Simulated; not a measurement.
# Structure of HfF₄

HfF₄ (space group C2/c, No. 15), a = 11.742 Å, b = 9.898 Å, c = 7.672 Å and β = 126.0°. The picture shows the structure after relaxing cell and atoms with PBEsol.

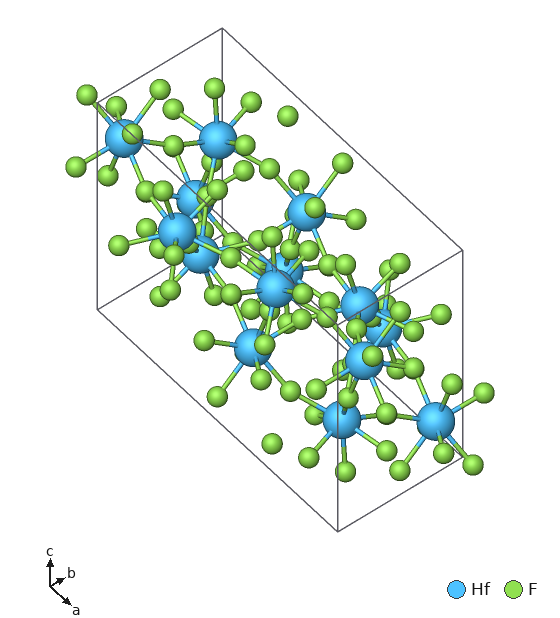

The frame is the conventional cell. Atoms beyond the cell are drawn where they complete the neighbours of those inside.

Each Hf has eight F neighbours, 2.05–2.17 Å away, at the corners of a square antiprism. The HfF₈ square antiprisms share corners with one another. Each F is bound to two Hf. The bonds link all atoms into one three-dimensional net.

With 12 formula units in a cell of 720.9 Å³ the density is 7.03 g/cm³. The run says nothing on whether this crystal structure is the stable one.

Run time: 4.4 min on 4 threads of Arm Neoverse V2, shared host (cell relaxation, PBEsol, HfF4, 30 atoms, k-mesh 4×4×5, cutoff 420 eV).
